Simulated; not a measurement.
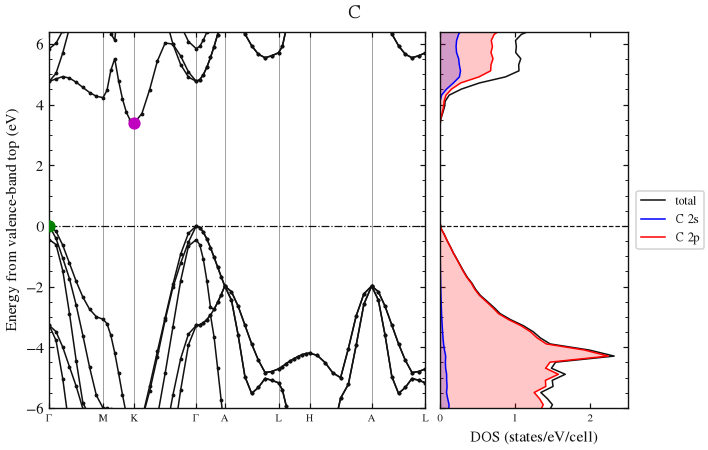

Describe the figure.

Band structure and density of states of C, space group P6_3/mmc, 4 atoms in the cell. Method: DFT, PBE, PAW with the program's default frozen-core files, scalar-relativistic, no spin polarisation, 16×16×9 k mesh, Fermi-Dirac smearing of 0.08 eV. Energies are counted from the top of the valence band. The path runs straight from each named point to the next. The partial curves are projected on Löwdin-orthogonalised atomic shells.

The material is gapped. The gap along this path is 3.39 eV and indirect, from the valence-band top at Γ to the conduction-band bottom at K; the smallest direct gap is 4.76 eV, at Γ. Two bands meet at the valence-band top at Γ: it is doubly degenerate (spin aside). The direct gaps are 4.76 eV at Γ, 7.30 eV at M and 10.42 eV at L. By projected weight, the top eV of the valence band is C 2p almost alone; the bottom eV of the conduction band is C 2p almost alone.

Run time: the run behind this (4 atoms in its input) needed 31 s of wall time on one thread (processor not recorded). The program was a development build.
